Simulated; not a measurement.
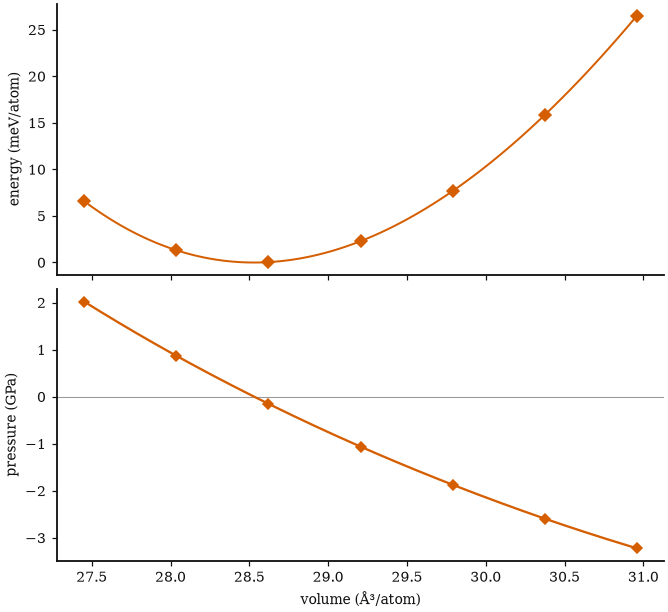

The plot gives the computed energy and pressure against volume for Sn₃Te, space group I4/mmm (No. 139).

Starting cell:
```yaml
crystal:
  lattice:
    - [-2.30090, 2.30090, 5.51649]
    - [2.30090, -2.30090, 5.51649]
    - [2.30090, 2.30090, -5.51649]
  atoms:
    - { symbol: Te, position: [0.00000, 0.00000, 0.00000] }
    - { symbol: Sn, position: [0.50000, 0.50000, 0.00000] }
    - { symbol: Sn, position: [0.25000, 0.75000, 0.50000] }
    - { symbol: Sn, position: [0.75000, 0.25000, 0.50000] }
```

Method: all-electron LAPW DFT, no spin polarisation; energies at scaled volumes of the given cell, shape and fractions fixed, counted from the fit's minimum, third-order Birch-Murnaghan fit. Level: r2SCAN.

```csv
setting,value
k mesh,8×8×8
occupations,Fermi–Dirac
smearing width,0.05 eV
potentials,"all electron LAPW, scalar relativistic"
program settings,basis error eV/atom 0.002
```

> How stiff is the solid, and where is its volume at rest?

A third-order Birch–Murnaghan fit gives V0 = 28.53 Å³/atom, B0 = 48.1 GPa and B′ = 4.8.

> Read off the course of the pressure.

It falls from 2.02 GPa at volume 27.45 Å³/atom to −3.22 GPa at 30.96 Å³/atom, and changes sign near 28.54 Å³/atom.

Caveats: shape and atomic fractions are frozen while scaling, which makes layered, chain and framework solids too stiff.

Time and hardware: the r2SCAN equation of state behind this (4 atoms in its input) took 3.9 min of wall time on 2 threads of Arm Neoverse V1. The host was shared, and the program was a development build.
